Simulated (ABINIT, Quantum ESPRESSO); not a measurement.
# One crystal, two programs: phonons of Ta

Ta in the cubic space group Im3̄m, a = 3.320 Å. All runs use PBE.

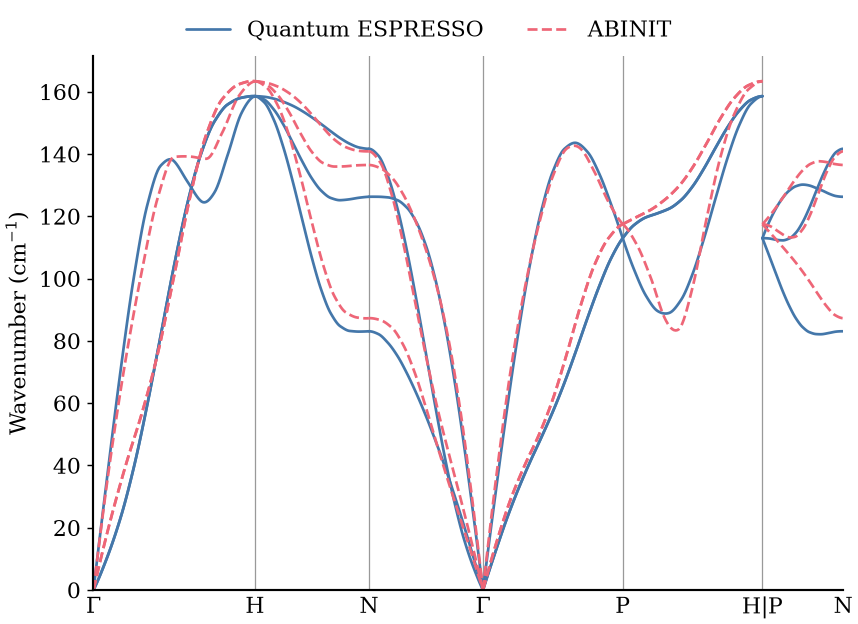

| branch at N | Quantum ESPRESSO (cm⁻¹) | ABINIT (cm⁻¹) |
| --- | --- | --- |
| 1 | 83.1 | 87.3 |
| 2 | 126 | 136 |
| 3 | 142 | 141 |

The programs don't agree on all branches. The largest difference at the labelled points that lie on all the meshes is 10.2 cm⁻¹, at N between Quantum ESPRESSO and ABINIT: 6.2 % of the highest frequency. The largest difference on the whole path is 17.8 cm⁻¹, between P and N, about 42 % of the way from P, where both curves are interpolated. Besides the program, at least the smearing, the cutoffs, the k-point meshes and the mesh or supercell behind the force constants differ between the runs. At points that aren't on all the meshes interpolation adds differences of its own. The plot alone doesn't tell which run is closer to the truth.

Unless a measurement is named, the values are calculated.

Measured cost of this study's runs, whether or not they are used above (PBE, Ta, 1 atom), on shared hosts:

| program | run | k-mesh | cutoff | q-mesh | hardware | wall time |
| --- | --- | --- | --- | --- | --- | --- |
| Quantum ESPRESSO's ph.x | phonons by linear response | 16×16×16 | 58 Ry | 4×4×4 | 8 MPI ranks of Arm Neoverse V2 | 26 min |
| Quantum ESPRESSO's matdyn.x | phonon dispersion | 16×16×16 | 58 Ry | 4×4×4 | 1 thread of Arm Neoverse V2 | 0.48 s |

Each time is that of one step. Some steps read the files of earlier runs, which need not all be listed here.

[This study's Quantum ESPRESSO runs used version 7.5.]
